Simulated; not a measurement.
# AsH₂+ (singlet): one geometry, many settings at angle H2–As1–H3 = 87.0°

What do other methods and options give for AsH₂+ (singlet) at this geometry, and how long do they take?

The runs use an electronic-structure code, Gaussian basis; the settings change from run to run.

11 further runs of the same task are left out: 8 that didn't finish, 3 set aside as unsound or not needed.

## Step 1: The system

The geometry derives from a PBE0/def2-TZVP stationary point (not a proven minimum). One angle is set to the value named; bond lengths are kept. No spin-orbit coupling is included. The filled d shell of As may be among the frozen orbitals whatever the setting's name suggests; the logs give the count.

3 atoms, charge 1, spin multiplicity 1.

Atoms are counted from 1 here; the program's logs count them from 0.

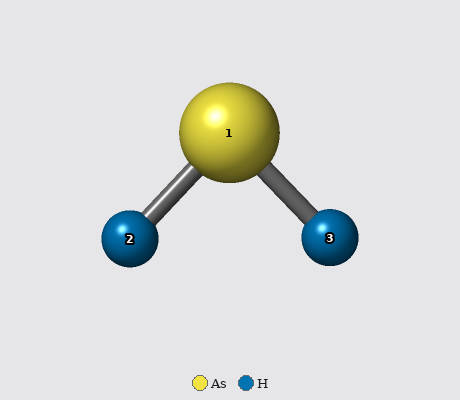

The structure; arsenic yellow, hydrogen blue; atoms are numbered from 1 in the order of the file.

## Step 2: CCSD(T) on RHF/cc-pVDZ

in.yaml reads:

```yaml
crystal:
  periodic: [false, false, false]
  atoms:
    - {symbol: As, position_ang: [0.000000, -0.029078, 0.000000]}
    - {symbol: H, position_ang: [0.000000, 1.080709, -1.053146]}
    - {symbol: H, position_ang: [0.000000, 1.080706, 1.053149]}
basis:
  gaussian: {orbitals: cc-pVDZ}
total_charge: 1
magnetization: {spin_polarized: false}
correlation: {method: ccsd_t, electrons: valence}
scf: {lower_state_search: off}
output: {forces: true}
```

The run is started by

```
> dft run in.yaml --threads 1 --pin off --events-out ev --progress --plain --max-ram 2393MiB
```

Log:

```text
Functional definition: HF
  name "HF"
  cite "Fock, Z. Phys. 61, 126 (1930) doi:10.1007/BF01340294"
  parent pbe
  exchange = exact_x
  correlation = 0
these checks for a lower state are left out or cut short: starts, cluster_reference, orbital_swaps, neighbouring_geometries, increment
417 factors; integrals over basis functions are off by at most 7.1e-4 eV
mean field evaluation 1: about -60816.7319 eV, gradient 6.8e0 eV
mean field evaluation 2: about -60816.7325 eV, gradient 6.8e0 eV
mean field evaluation 4: about -60816.9357 eV, gradient 2.7e-1 eV
mean field evaluation 8: about -60816.9361 eV, gradient 5.4e-7 eV
mean field -60816.93612106 eV, -2234.9811792491 hartree, gradient 9.8e-6 eV, S^2 0.000000; 0 other end points of the search recorded, 0 dependent functions left out; unrestricted orbitals would lower it
9 core orbitals not correlated: weight in the atoms' cores, before any rotation towards them, 1.000 or more for the frozen orbitals, at most 0.000 for the correlated occupied ones
reference -60816.93612106 eV, -2234.9811792491 hartree; 8, 8 occupied and 20, 20 virtual orbitals, 417 factors
second order -2.87299838 eV of doubles, -0.00000000 eV of singles
cycle   1  -3.35030935 eV  change   -4.8e-1 eV  update   5.9e-2
cycle   2  -3.57710474 eV  change   -2.3e-1 eV  update   2.5e-2
cycle   3  -3.58816415 eV  change   -1.1e-2 eV  update   7.1e-3
cycle   4  -3.58980347 eV  change   -1.6e-3 eV  update   2.4e-3
cycle   5  -3.58948424 eV  change    3.2e-4 eV  update   8.3e-4
cycle   6  -3.58932995 eV  change    1.5e-4 eV  update   2.6e-4
cycle   7  -3.58942408 eV  change   -9.4e-5 eV  update   8.0e-5
cycle   8  -3.58941048 eV  change    1.4e-5 eV  update   2.1e-5
cycle   9  -3.58940518 eV  change    5.3e-6 eV  update   5.5e-6
cycle  10  -3.58940776 eV  change   -2.6e-6 eV  update   1.2e-6
perturbative correction -0.07835581 eV, -0.0028795230 hartree
the calculation of the forces begins
Total energy: -60820.60388464 eV, -2235.1159670744 hartree
Atom 0 at     0.000000    -0.029078     0.000000 Å, force     0.000000     0.313404     0.000000 eV/Å
Atom 1 at     0.000000     1.080709    -1.053146 Å, force     0.000000    -0.156702    -0.201068 eV/Å
Atom 2 at     0.000000     1.080706     1.053149 Å, force    -0.000000    -0.156703     0.201068 eV/Å
Dipole moment:    -0.000000     0.188311     0.000000 e Å
Checks for a lower state left out: starts, cluster_reference, orbital_swaps, neighbouring_geometries, increment
```

Wall time 0.93 s (1 thread of Arm Neoverse V1, shared host).

From the report: correlation -3.6678 eV; T1 0.008; largest double amplitude 0.08.

## Step 3: MRCISD+Q(4,3)/6-31G

in.yaml reads:

```yaml
crystal:
  periodic: [false, false, false]
  atoms:
    - {symbol: As, position_ang: [0.000000, -0.029078, 0.000000]}
    - {symbol: H, position_ang: [0.000000, 1.080709, -1.053146]}
    - {symbol: H, position_ang: [0.000000, 1.080706, 1.053149]}
basis:
  gaussian: {orbitals: 6-31G}
total_charge: 1
correlation: {method: fic_mrcisd_q, electrons: outside_noble_gas, active_space: {window: {electrons: 4, orbitals: 3}}}
```

Same command.

Log:

```text
Functional definition: HF
  name "HF"
  cite "Fock, Z. Phys. 61, 126 (1930) doi:10.1007/BF01340294"
  parent pbe
  exchange = exact_x
  correlation = 0
314 factors; integrals over basis functions are off by at most 5.3e-4 eV
mean field evaluation 1: about -60807.6303 eV, gradient 6.8e0 eV
mean field evaluation 2: about -60807.6534 eV, gradient 6.9e0 eV
mean field evaluation 4: about -60807.8006 eV, gradient 7.9e-1 eV
mean field evaluation 8: about -60807.8020 eV, gradient 1.9e-4 eV
mean field -60807.80202588 eV, -2234.6455074426 hartree, gradient 6.0e-7 eV, S^2 0.000000; 0 other end points of the search recorded, 0 dependent functions left out; unrestricted orbitals would lower it
reference -60807.80202588 eV, -2234.6455074426 hartree; 17, 17 occupied and 16, 16 virtual orbitals, 314 factors
state -60808.34226723 eV, -2234.6653609461 hartree
contracted CI cycle   1: correlation 0.00000000 eV, 0.0000000000 hartree, residual 8.12e0 eV
contracted CI cycle   2: correlation -1.19160389 eV, -0.0437906354 hartree, residual 2.24e0 eV
contracted CI cycle   3: correlation -1.30306758 eV, -0.0478868504 hartree, residual 9.29e-1 eV
contracted CI cycle   4: correlation -1.32083945 eV, -0.0485399546 hartree, residual 4.11e-1 eV
contracted CI cycle   5: correlation -1.32537378 eV, -0.0487065881 hartree, residual 2.55e-1 eV
contracted CI cycle   6: correlation -1.32689758 eV, -0.0487625866 hartree, residual 1.21e-1 eV
contracted CI cycle   7: correlation -1.32721526 eV, -0.0487742612 hartree, residual 5.48e-2 eV
contracted CI cycle   8: correlation -1.32726869 eV, -0.0487762246 hartree, residual 1.95e-2 eV
contracted CI cycle   9: correlation -1.32727712 eV, -0.0487765347 hartree, residual 8.22e-3 eV
contracted CI cycle  10: correlation -1.32727859 eV, -0.0487765884 hartree, residual 3.57e-3 eV
contracted CI cycle  11: correlation -1.32727889 eV, -0.0487765996 hartree, residual 1.53e-3 eV
contracted CI cycle  12: correlation -1.32727894 eV, -0.0487766015 hartree, residual 6.55e-4 eV
state -60808.34226723 eV, -2234.6653609461 hartree; corrected -60809.72678122 eV, -2234.7162408965 hartree
state -60808.15345440 eV, -2234.6584222023 hartree
contracted CI cycle   1: correlation 0.00000000 eV, 0.0000000000 hartree, residual 8.73e0 eV
contracted CI cycle   2: correlation -1.44633889 eV, -0.0531519738 hartree, residual 1.90e0 eV
contracted CI cycle   3: correlation -1.50959219 eV, -0.0554764899 hartree, residual 4.54e-1 eV
contracted CI cycle   4: correlation -1.51331770 eV, -0.0556133998 hartree, residual 1.25e-1 eV
contracted CI cycle   5: correlation -1.51363821 eV, -0.0556251784 hartree, residual 3.36e-2 eV
contracted CI cycle   6: correlation -1.51365989 eV, -0.0556259751 hartree, residual 9.56e-3 eV
contracted CI cycle   7: correlation -1.51366208 eV, -0.0556260554 hartree, residual 3.60e-3 eV
contracted CI cycle   8: correlation -1.51366240 eV, -0.0556260671 hartree, residual 1.37e-3 eV
contracted CI cycle   9: correlation -1.51366244 eV, -0.0556260686 hartree, residual 4.02e-4 eV
state -60808.15345440 eV, -2234.6584222023 hartree; corrected -60809.73206765 eV, -2234.7164351693 hartree
state -60808.15345440 eV, -2234.6584222023 hartree; corrected -60809.73206765 eV, -2234.7164351693 hartree
the orbitals are reached from a further start. From the first start the search ends at -60808.34225900 eV, -2234.6653606434 hartree
WARN: the results are in doubt because another end's mean lies 0.189 eV lower, and its corrected mean 0.005 eV higher
Total energy: -60809.73206765 eV, -2234.7164351693 hartree
In doubt: another end's mean lies 0.189 eV lower, and its corrected mean 0.005 eV higher
```

Wall time 1.4 s (1 thread of Arm Neoverse V1, shared host).

From the report: 5 determinants; active occupations 2.00, 1.96, 0.04. The program marks this result as in doubt; its last lines say why.

## Step 4: MP2 on RHF/def2-SVP

in.yaml reads:

```yaml
crystal:
  periodic: [false, false, false]
  atoms:
    - {symbol: As, position_ang: [0.000000, -0.029078, 0.000000]}
    - {symbol: H, position_ang: [0.000000, 1.080709, -1.053146]}
    - {symbol: H, position_ang: [0.000000, 1.080706, 1.053149]}
basis:
  gaussian: {orbitals: def2-SVP}
total_charge: 1
magnetization: {spin_polarized: false}
correlation: {method: mp2, electrons: outside_noble_gas}
accuracy: high
scf: {lower_state_search: off}
```

Launched as before.

Log:

```text
Functional definition: HF
  name "HF"
  cite "Fock, Z. Phys. 61, 126 (1930) doi:10.1007/BF01340294"
  parent pbe
  exchange = exact_x
  correlation = 0
these checks for a lower state are left out or cut short: stability, starts, cluster_reference, orbital_swaps, neighbouring_geometries, increment
737 factors; integrals over basis functions are off by at most 4.7e-9 eV
mean field evaluation 1: about -60809.9402 eV, gradient 7.9e0 eV
mean field evaluation 2: about -60809.9505 eV, gradient 7.9e0 eV
mean field evaluation 4: about -60810.1603 eV, gradient 9.0e-1 eV
mean field evaluation 8: about -60810.1636 eV, gradient 4.6e-4 eV
mean field -60810.16357551 eV, -2234.7322927908 hartree, gradient 1.3e-8 eV, S^2 0.000000; 0 other end points of the search recorded, 0 dependent functions left out
14 core orbitals not correlated: weight in the atoms' cores, before any rotation towards them, 1.000 or more for the frozen orbitals, at most 0.000 for the correlated occupied ones
reference -60810.16357551 eV, -2234.7322927908 hartree; 3, 3 occupied and 25, 25 virtual orbitals, 737 factors
second order -2.46483192 eV of doubles, -0.00000000 eV of singles
Total energy: -60812.62840743 eV, -2234.8228736930 hartree
Checks for a lower state left out: stability, starts, cluster_reference, orbital_swaps, neighbouring_geometries, increment
```

Run time: 0.39 s. Hardware: 1 thread of Arm Neoverse V1, shared host.

## Step 5: BCCD(T) on RHF/def2-mTZVP

in.yaml reads:

```yaml
crystal:
  periodic: [false, false, false]
  atoms:
    - {symbol: As, position_ang: [0.000000, -0.029078, 0.000000]}
    - {symbol: H, position_ang: [0.000000, 1.080709, -1.053146]}
    - {symbol: H, position_ang: [0.000000, 1.080706, 1.053149]}
basis:
  gaussian: {orbitals: def2-mTZVP}
total_charge: 1
magnetization: {spin_polarized: false}
hamiltonian: {pseudopotentials: {relativity: scalar}}
correlation: {method: bccd_t, electrons: outside_noble_gas}
output: {forces: true}
```

Launched as before.

Log:

```text
Functional definition: HF
  name "HF"
  cite "Fock, Z. Phys. 61, 126 (1930) doi:10.1007/BF01340294"
  parent pbe
  exchange = exact_x
  correlation = 0
447 factors; integrals over basis functions are off by at most 4.3e-4 eV
mean field evaluation 1: about -61346.9339 eV, gradient 8.3e0 eV
mean field evaluation 2: about -61346.9338 eV, gradient 8.3e0 eV
mean field evaluation 4: about -61347.1617 eV, gradient 1.1e0 eV
mean field evaluation 8: about -61347.1655 eV, gradient 8.7e-7 eV
mean field evaluation 16: about -61347.1655 eV, gradient 5.2e-3 eV
mean field -61347.16545600 eV, -2254.4667479057 hartree, gradient 8.5e-7 eV, S^2 0.000000; 1 other end points of the search recorded, 0 dependent functions left out; unrestricted orbitals would lower it
14 core orbitals not correlated: weight in the atoms' cores, before any rotation towards them, 1.000 or more for the frozen orbitals, at most 0.000 for the correlated occupied ones
reference -61347.16545600 eV, -2254.4667479057 hartree; 3, 3 occupied and 25, 25 virtual orbitals, 447 factors
second order -2.21612581 eV of doubles, -0.00000000 eV of singles
cycle   1  -2.67009325 eV  change   -4.5e-1 eV  update   5.9e-2
cycle   2  -2.88497316 eV  change   -2.1e-1 eV  update   2.5e-2
cycle   3  -2.89500778 eV  change   -1.0e-2 eV  update   6.4e-3
cycle   4  -2.89503163 eV  change   -2.4e-5 eV  update   2.0e-3
cycle   5  -2.89490359 eV  change    1.3e-4 eV  update   7.0e-4
cycle   6  -2.89470529 eV  change    2.0e-4 eV  update   2.3e-4
cycle   7  -2.89486281 eV  change   -1.6e-4 eV  update   6.8e-5
cycle   8  -2.89483160 eV  change    3.1e-5 eV  update   1.7e-5
cycle   9  -2.89483311 eV  change   -1.5e-6 eV  update   4.3e-6
cycle  10  -2.89483515 eV  change   -2.0e-6 eV  update   8.7e-7
perturbative correction -0.06170315 eV, -0.0022675490 hartree
the calculation of the forces begins
Total energy: -61350.12199430 eV, -2254.5753986841 hartree
Relativity: scalar
Atom 0 at     0.000000    -0.029078     0.000000 Å, force     0.000000     0.105096     0.000000 eV/Å
Atom 1 at     0.000000     1.080709    -1.053146 Å, force    -0.000000    -0.052547    -0.298335 eV/Å
Atom 2 at     0.000000     1.080706     1.053149 Å, force    -0.000000    -0.052548     0.298335 eV/Å
Dipole moment:     0.000000     0.196803     0.000000 e Å
```

It took 1 s on 1 thread of Arm Neoverse V1, shared host.

From the report: correlation -2.9565 eV; largest double amplitude 0.08.

[end of part 1 of 2]
